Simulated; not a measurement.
# Molecular dynamics, with input and output: C$_{2}$H$_{9}$ClGaN (part 1 of 3)

The run: molecular dynamics of C$_{2}$H$_{9}$ClGaN, SMILES [CH3][Ga-]([CH3])([NH3+])[Cl]. Method and program: RKS PBE/def2-SVP.

The geometry comes from this level: PBE0-D4/def2-TZVP. Figures and captions count atoms from 1; the log counts them from 0 in places.

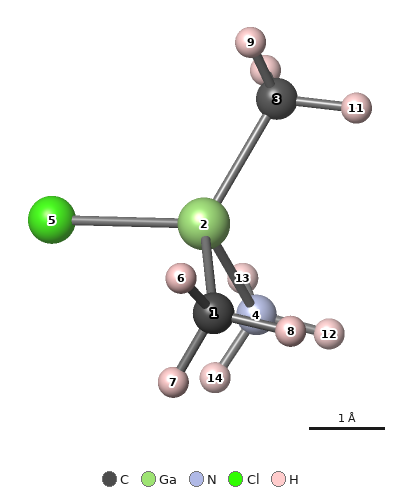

Fig. 1: The starting structure (ball-and-stick view, seen at an oblique angle; atoms are numbered from 1 in the order of the input). Sticks mark near contacts. Bond lengths as drawn: Cl–Ga 2.23 Å, C–Ga 1.97 Å, C–H 1.09 Å, Ga–N 2.15 Å and H–N 1.01 Å.

The input:
```yaml
crystal:
  periodic: [false, false, false]
  atoms:
    - {symbol: C, position_ang: [-1.792844, 0.854699, 0.212074]}
    - {symbol: Ga, position_ang: [0.141412, 0.491312, 0.080824]}
    - {symbol: C, position_ang: [1.308124, -0.244371, 1.490874]}
    - {symbol: N, position_ang: [0.232091, -1.020577, -1.438060]}
    - {symbol: Cl, position_ang: [1.198591, 1.950822, -1.227812]}
    - {symbol: H, position_ang: [-1.972565, 1.697080, 0.883954]}
    - {symbol: H, position_ang: [-2.211005, 1.118713, -0.761838]}
    - {symbol: H, position_ang: [-2.342197, -0.004274, 0.607076]}
    - {symbol: H, position_ang: [1.440206, 0.488636, 2.289983]}
    - {symbol: H, position_ang: [2.299330, -0.481548, 1.098050]}
    - {symbol: H, position_ang: [0.884617, -1.147274, 1.939267]}
    - {symbol: H, position_ang: [-0.169006, -1.921462, -1.202757]}
    - {symbol: H, position_ang: [1.208140, -1.151487, -1.681485]}
    - {symbol: H, position_ang: [-0.237797, -0.659472, -2.261351]}
basis:
  gaussian: {orbitals: def2-SVP}
hamiltonian: {xc: {name: PBE}}
md: {timestep: 1 fs, n_steps: 50, ensemble: nvt_langevin, temperature: 700, initial_velocities: maxwell_boltzmann, friction: 0.01, seed: 723}
```

Launched with:
```bash
dft run in.yaml --threads 4 --pin off --events-out ev --progress --plain --max-ram 11315MiB
```

Log:
```
Functional definition: PBE
  name "PBE"
  cite "Perdew, Burke & Ernzerhof, Phys. Rev. Lett. 77, 3865 (1996) doi:10.1103/PhysRevLett.77.3865"
  parent pbe
  parameter kappa = 0.804
  parameter beta = 0.06672455060314922
  exchange = pbe_x(kappa = kappa, mu = beta*pi^2/3)
  correlation = pbe_c(beta = beta)
1560 factors; their error is unknown
mean field evaluation 1: about -68562.4862 eV, gradient 9.6e1 eV
mean field evaluation 2: about -68533.1395 eV, gradient 1.4e2 eV
mean field evaluation 4: about -68582.4927 eV, gradient 8.6e0 eV
mean field evaluation 8: about -68582.6718 eV, gradient 3.7e-1 eV
mean field evaluation 16: about -68582.6041 eV, gradient 5.3e-4 eV
mean field -68582.60413416 eV, -2520.3642149718 hartree, gradient 2.3e-5 eV, S^2 0.000000; 0 other end points of the search recorded, 0 dependent functions left out
the calculation of the forces begins
reference -68582.60417429 eV, -2520.3642164462 hartree; 38, 38 occupied and 99, 99 virtual orbitals, 1560 factors
md step     0: t =     0.00 fs  T =   650.0 K  F+E_penalty+E_count = -68582.60413416 eV  E_kin = 1.176266 eV  (27 SCF iters)
these checks for a lower state are left out or cut short: starts, cluster_reference, orbital_swaps, neighbouring_geometries, increment
1560 factors; their error is unknown
mean field -68582.50337814 eV, -2520.3605122561 hartree, gradient 2.2e-5 eV, S^2 0.000000; 0 other end points of the search recorded, 0 dependent functions left out
the calculation of the forces begins
reference -68582.50341808 eV, -2520.3605137238 hartree; 38, 38 occupied and 99, 99 virtual orbitals, 1560 factors
md step     1: t =     1.00 fs  T =   634.3 K  F+E_penalty+E_count = -68582.50337814 eV  E_kin = 1.147851 eV  (27 SCF iters)
[... from here on the SCF iterations and repeated set-up lines of each step are left out, up to the last step ...]
md step     2: t =     2.00 fs  T =   550.2 K  F+E_penalty+E_count = -68582.31820489 eV  E_kin = 0.995585 eV  (29 SCF iters)
md step     3: t =     3.00 fs  T =   482.9 K  F+E_penalty+E_count = -68582.19913384 eV  E_kin = 0.873823 eV  (28 SCF iters)
md step     4: t =     4.00 fs  T =   471.5 K  F+E_penalty+E_count = -68582.13414828 eV  E_kin = 0.853268 eV  (29 SCF iters)
md step     5: t =     5.00 fs  T =   440.9 K  F+E_penalty+E_count = -68582.08867116 eV  E_kin = 0.797808 eV  (29 SCF iters)
md step     6: t =     6.00 fs  T =   475.3 K  F+E_penalty+E_count = -68582.09358213 eV  E_kin = 0.860072 eV  (29 SCF iters)
md step     7: t =     7.00 fs  T =   510.7 K  F+E_penalty+E_count = -68582.13071593 eV  E_kin = 0.924264 eV  (29 SCF iters)
md step     8: t =     8.00 fs  T =   485.5 K  F+E_penalty+E_count = -68582.08013512 eV  E_kin = 0.878575 eV  (28 SCF iters)
md step     9: t =     9.00 fs  T =   445.2 K  F+E_penalty+E_count = -68581.97598184 eV  E_kin = 0.805686 eV  (28 SCF iters)
md step    10: t =    10.00 fs  T =   475.8 K  F+E_penalty+E_count = -68582.01826810 eV  E_kin = 0.861026 eV  (28 SCF iters)
md step    11: t =    11.00 fs  T =   580.6 K  F+E_penalty+E_count = -68582.15722858 eV  E_kin = 1.050601 eV  (27 SCF iters)
md step    12: t =    12.00 fs  T =   588.3 K  F+E_penalty+E_count = -68582.17839007 eV  E_kin = 1.064525 eV  (29 SCF iters)
md step    13: t =    13.00 fs  T =   534.1 K  F+E_penalty+E_count = -68582.10575047 eV  E_kin = 0.966558 eV  (29 SCF iters)
md step    14: t =    14.00 fs  T =   518.9 K  F+E_penalty+E_count = -68582.03568567 eV  E_kin = 0.939049 eV  (29 SCF iters)
md step    15: t =    15.00 fs  T =   499.2 K  F+E_penalty+E_count = -68581.97279721 eV  E_kin = 0.903298 eV  (29 SCF iters)
md step    16: t =    16.00 fs  T =   512.2 K  F+E_penalty+E_count = -68581.95549706 eV  E_kin = 0.926810 eV  (29 SCF iters)
md step    17: t =    17.00 fs  T =   517.7 K  F+E_penalty+E_count = -68582.00805924 eV  E_kin = 0.936819 eV  (29 SCF iters)
md step    18: t =    18.00 fs  T =   530.7 K  F+E_penalty+E_count = -68582.06643983 eV  E_kin = 0.960302 eV  (30 SCF iters)
md step    19: t =    19.00 fs  T =   563.0 K  F+E_penalty+E_count = -68582.05190104 eV  E_kin = 1.018760 eV  (29 SCF iters)
md step    20: t =    20.00 fs  T =   544.4 K  F+E_penalty+E_count = -68581.98160743 eV  E_kin = 0.985146 eV  (28 SCF iters)
md step    21: t =    21.00 fs  T =   538.4 K  F+E_penalty+E_count = -68581.96421881 eV  E_kin = 0.974376 eV  (29 SCF iters)
md step    22: t =    22.00 fs  T =   560.9 K  F+E_penalty+E_count = -68582.00512844 eV  E_kin = 1.014987 eV  (28 SCF iters)
md step    23: t =    23.00 fs  T =   534.4 K  F+E_penalty+E_count = -68581.97795481 eV  E_kin = 0.967081 eV  (30 SCF iters)
md step    24: t =    24.00 fs  T =   509.0 K  F+E_penalty+E_count = -68581.92023699 eV  E_kin = 0.921099 eV  (29 SCF iters)
md step    25: t =    25.00 fs  T =   474.0 K  F+E_penalty+E_count = -68581.84429921 eV  E_kin = 0.857855 eV  (30 SCF iters)
md step    26: t =    26.00 fs  T =   425.5 K  F+E_penalty+E_count = -68581.76631655 eV  E_kin = 0.770070 eV  (30 SCF iters)
md step    27: t =    27.00 fs  T =   377.2 K  F+E_penalty+E_count = -68581.72473594 eV  E_kin = 0.682549 eV  (30 SCF iters)
md step    28: t =    28.00 fs  T =   362.4 K  F+E_penalty+E_count = -68581.76633681 eV  E_kin = 0.655891 eV  (29 SCF iters)
md step    29: t =    29.00 fs  T =   462.8 K  F+E_penalty+E_count = -68581.89965589 eV  E_kin = 0.837493 eV  (30 SCF iters)
md step    30: t =    30.00 fs  T =   521.3 K  F+E_penalty+E_count = -68582.01334195 eV  E_kin = 0.943318 eV  (30 SCF iters)
md step    31: t =    31.00 fs  T =   534.0 K  F+E_penalty+E_count = -68582.05667860 eV  E_kin = 0.966276 eV  (30 SCF iters)
md step    32: t =    32.00 fs  T =   494.5 K  F+E_penalty+E_count = -68582.07879967 eV  E_kin = 0.894791 eV  (29 SCF iters)
md step    33: t =    33.00 fs  T =   479.4 K  F+E_penalty+E_count = -68582.05473728 eV  E_kin = 0.867589 eV  (29 SCF iters)
md step    34: t =    34.00 fs  T =   479.6 K  F+E_penalty+E_count = -68581.98701604 eV  E_kin = 0.867899 eV  (30 SCF iters)
md step    35: t =    35.00 fs  T =   486.5 K  F+E_penalty+E_count = -68581.94619976 eV  E_kin = 0.880363 eV  (30 SCF iters)
md step    36: t =    36.00 fs  T =   475.2 K  F+E_penalty+E_count = -68581.93508995 eV  E_kin = 0.859876 eV  (29 SCF iters)
md step    37: t =    37.00 fs  T =   520.5 K  F+E_penalty+E_count = -68581.88639259 eV  E_kin = 0.942001 eV  (29 SCF iters)
md step    38: t =    38.00 fs  T =   448.8 K  F+E_penalty+E_count = -68581.78836231 eV  E_kin = 0.812146 eV  (30 SCF iters)
md step    39: t =    39.00 fs  T =   456.4 K  F+E_penalty+E_count = -68581.69918591 eV  E_kin = 0.825848 eV  (30 SCF iters)
md step    40: t =    40.00 fs  T =   430.6 K  F+E_penalty+E_count = -68581.66712416 eV  E_kin = 0.779201 eV  (29 SCF iters)
md step    41: t =    41.00 fs  T =   493.9 K  F+E_penalty+E_count = -68581.69079899 eV  E_kin = 0.893823 eV  (29 SCF iters)
md step    42: t =    42.00 fs  T =   475.9 K  F+E_penalty+E_count = -68581.69330653 eV  E_kin = 0.861136 eV  (29 SCF iters)
md step    43: t =    43.00 fs  T =   475.5 K  F+E_penalty+E_count = -68581.72690582 eV  E_kin = 0.860501 eV  (29 SCF iters)
md step    44: t =    44.00 fs  T =   490.8 K  F+E_penalty+E_count = -68581.77082484 eV  E_kin = 0.888258 eV  (29 SCF iters)
md step    45: t =    45.00 fs  T =   484.1 K  F+E_penalty+E_count = -68581.77026790 eV  E_kin = 0.876090 eV  (28 SCF iters)
md step    46: t =    46.00 fs  T =   497.5 K  F+E_penalty+E_count = -68581.77820585 eV  E_kin = 0.900319 eV  (29 SCF iters)
md step    47: t =    47.00 fs  T =   521.6 K  F+E_penalty+E_count = -68581.80594277 eV  E_kin = 0.943881 eV  (29 SCF iters)
md step    48: t =    48.00 fs  T =   512.4 K  F+E_penalty+E_count = -68581.79926939 eV  E_kin = 0.927273 eV  (29 SCF iters)
md step    49: t =    49.00 fs  T =   522.8 K  F+E_penalty+E_count = -68581.76520661 eV  E_kin = 0.946001 eV  (28 SCF iters)
these checks for a lower state are left out or cut short: starts, cluster_reference, orbital_swaps, neighbouring_geometries, increment
1560 factors; their error is unknown
mean field -68581.74190501 eV, -2520.3325286350 hartree, gradient 2.4e-5 eV, S^2 0.000000; 0 other end points of the search recorded, 0 dependent functions left out
the calculation of the forces begins
reference -68581.74194548 eV, -2520.3325301221 hartree; 38, 38 occupied and 99, 99 virtual orbitals, 1560 factors
1560 factors; their error is unknown
mean field evaluation 416: about -68581.6159 eV, gradient 8.3e0 eV
mean field -68581.74190501 eV, -2520.3325286350 hartree, gradient 2.4e-5 eV, S^2 0.000000; 1 other end points of the search recorded, 0 dependent functions left out
the calculation of the forces begins
reference -68581.74194548 eV, -2520.3325301221 hartree; 38, 38 occupied and 99, 99 virtual orbitals, 1560 factors
md step    50: t =    50.00 fs  T =   486.5 K  F+E_penalty+E_count = -68581.74190501 eV  E_kin = 0.880335 eV  (30 SCF iters)
```

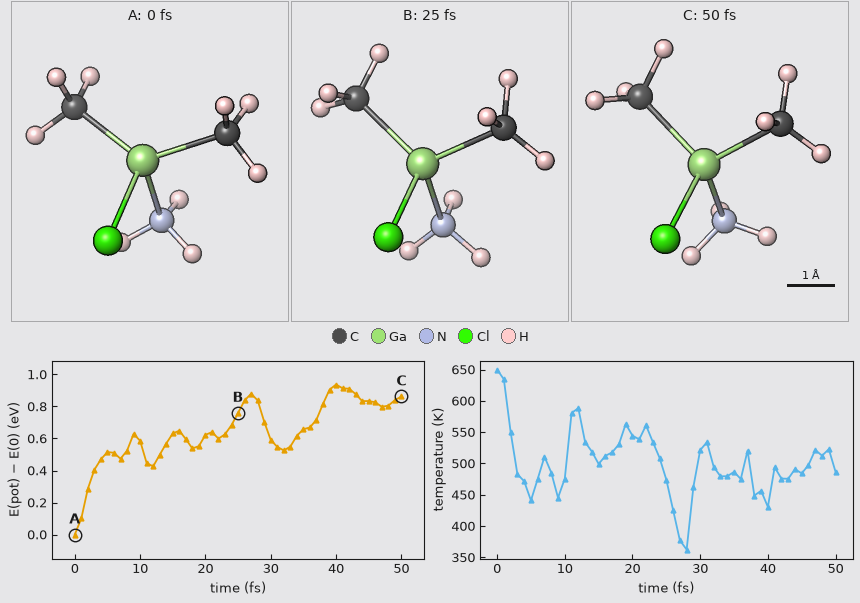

Fig. 2: Frames of the molecular dynamics (ball-and-stick, seen at a tilt) above the curves, on which the letters mark them. The trajectory kept here has 51 frames over 50 fs. The temperature starts at 650 K, ranges from 362 to 650 K and averages 477 K over the second half. The potential energy ends 0.862 eV above its first value. After an unweighted best fit of the last frame on the first, the root-mean-square displacement is 0.65 Å, and H11 has moved furthest (1.24 Å).

```
Total energy: -68581.74194548 eV, -2520.3325301221 hartree
Atom 0 at    -1.659964     0.884434     0.438032 Å, force     0.792791     0.853502     1.397560 eV/Å
Atom 1 at     0.195296     0.327979    -0.096470 Å, force     0.467948     0.613708     1.225570 eV/Å
Atom 2 at     1.203093    -0.160731     1.588402 Å, force    -0.150389     0.076100     1.361655 eV/Å
Atom 3 at     0.223978    -1.375358    -1.617307 Å, force     1.714789    -0.376817     0.751423 eV/Å
Atom 4 at     1.253549     2.051217    -1.218914 Å, force    -0.358532    -0.873834     0.012539 eV/Å
Atom 5 at    -1.453780     2.024807     0.718457 Å, force    -0.592655    -2.025448    -0.395514 eV/Å
Atom 6 at    -2.339741     0.830335    -0.404576 Å, force    -0.869307     0.124539    -0.340975 eV/Å
Atom 7 at    -2.027415     0.281104     1.367784 Å, force     0.445797     0.926983    -1.392069 eV/Å
Atom 8 at     2.101615     0.502813     1.832021 Å, force    -0.778667    -0.545391    -0.405009 eV/Å
Atom 9 at     1.560057    -1.229907     1.613022 Å, force    -0.170489     0.474890     0.104616 eV/Å
Atom 10 at     0.439049    -0.012315     2.490119 Å, force     1.240585    -0.336184    -1.573804 eV/Å
Atom 11 at     0.347285    -2.417040    -1.539099 Å, force    -0.717386     0.868810     0.351583 eV/Å
Atom 12 at     1.078623    -1.119177    -2.141709 Å, force    -0.396402     0.392285    -0.240847 eV/Å
Atom 13 at    -0.604032    -1.108458    -2.124341 Å, force    -0.628083    -0.173144    -0.856727 eV/Å
Dipole moment:    -0.259879    -1.206133    -0.549400 e Å
```

Trajectory as extended XYZ (Å, eV, eV/Å), 33 of the 51 frames kept, from step=0 to step=50:
```
14
Properties=species:S:1:pos:R:3:forces:R:3 step=0 time_fs=0.0 energy=-68582.60413 temperature=650.0
C    -1.7928    0.8547    0.2121    0.3437  -0.1318  -0.0447
Ga    0.1414    0.4913    0.0808   -0.0083   0.1149   0.1188
C     1.3081   -0.2444    1.4909   -0.2307   0.0716  -0.2820
N     0.2321   -1.0206   -1.4381   -0.0700   0.3121   0.4379
Cl    1.1986    1.9508   -1.2278    0.1215   0.1698  -0.1474
H    -1.9726    1.6971    0.8840   -0.0754   0.4273   0.3425
H    -2.2110    1.1187   -0.7618   -0.2154   0.1385  -0.4936
H    -2.3422   -0.0043    0.6071   -0.2870  -0.4288   0.2046
H     1.4402    0.4886    2.2900    0.0574   0.3809   0.3967
H     2.2993   -0.4815    1.0980    0.5067  -0.1184  -0.1958
H     0.8846   -1.1473    1.9393   -0.2092  -0.4561   0.2375
H    -0.1690   -1.9215   -1.2028   -0.2535  -0.5951   0.1273
H     1.2081   -1.1515   -1.6815    0.6071  -0.0937  -0.1719
H    -0.2378   -0.6595   -2.2614   -0.2869   0.2089  -0.5300
14
Properties=species:S:1:pos:R:3:forces:R:3 step=2 time_fs=2.0 energy=-68582.31821 temperature=550.2
C    -1.7767    0.8678    0.2329   -1.4017  -2.8556  -1.0147
Ga    0.1469    0.4899    0.0711    0.0927  -0.0799   0.4453
C     1.3008   -0.2432    1.5156    1.0826   0.8491  -1.5627
N     0.2325   -1.0317   -1.4621    1.0859  -0.6335   1.7860
Cl    1.1864    1.9529   -1.2204    0.2157   0.2666  -0.2540
H    -1.9866    1.7233    0.8284   -0.2488   1.2143   1.1254
H    -2.2365    1.1014   -0.7840    0.2999  -0.3544   0.7324
H    -2.3565   -0.0853    0.7026    1.0250   1.9387  -0.9123
H     1.4454    0.5219    2.2787    0.2262   0.4958   0.3604
H     2.3049   -0.5192    1.0752   -0.5297   0.1423   0.4252
H     0.8711   -1.0797    2.0035   -0.6951  -1.5375   0.7347
H    -0.1420   -1.9398   -1.1582   -0.3569   0.1119  -0.3227
H     1.2314   -1.1860   -1.6628   -0.1532   0.2428  -0.2580
H    -0.2395   -0.6059   -2.2289   -0.6425   0.1994  -1.2850
14
Properties=species:S:1:pos:R:3:forces:R:3 step=3 time_fs=3.0 energy=-68582.19913 temperature=482.9
C    -1.7713    0.8699    0.2415   -1.8793  -2.6231  -0.8208
Ga    0.1494    0.4889    0.0659    0.1193  -0.1609   0.6101
C     1.2994   -0.2410    1.5263    1.1781   0.5432  -1.5069
N     0.2348   -1.0384   -1.4733    0.9324  -0.3723   1.4423
Cl    1.1815    1.9535   -1.2160    0.2622   0.3214  -0.3125
H    -2.0030    1.7543    0.8176   -0.0932   0.6387   0.7943
H    -2.2470    1.0881   -0.7886    0.4414  -0.4665   1.0425
H    -2.3514   -0.1087    0.7390    1.1817   2.3521  -1.1251
H     1.4492    0.5435    2.2774    0.2614   0.3610   0.1829
H     2.3089   -0.5336    1.0644   -0.9185   0.2332   0.7078
H     0.8530   -1.0654    2.0463   -0.4560  -1.1571   0.4787
H    -0.1297   -1.9437   -1.1397   -0.4679   0.2582  -0.4831
H     1.2389   -1.2020   -1.6592   -0.3177   0.3626  -0.3300
H    -0.2476   -0.5724   -2.2327   -0.2439  -0.2904  -0.6801
```

The run behind this (14 atoms in its input) took 75 s (wall time) on 4 threads of Arm Neoverse V2. The host was shared with other jobs. The program was a development build.
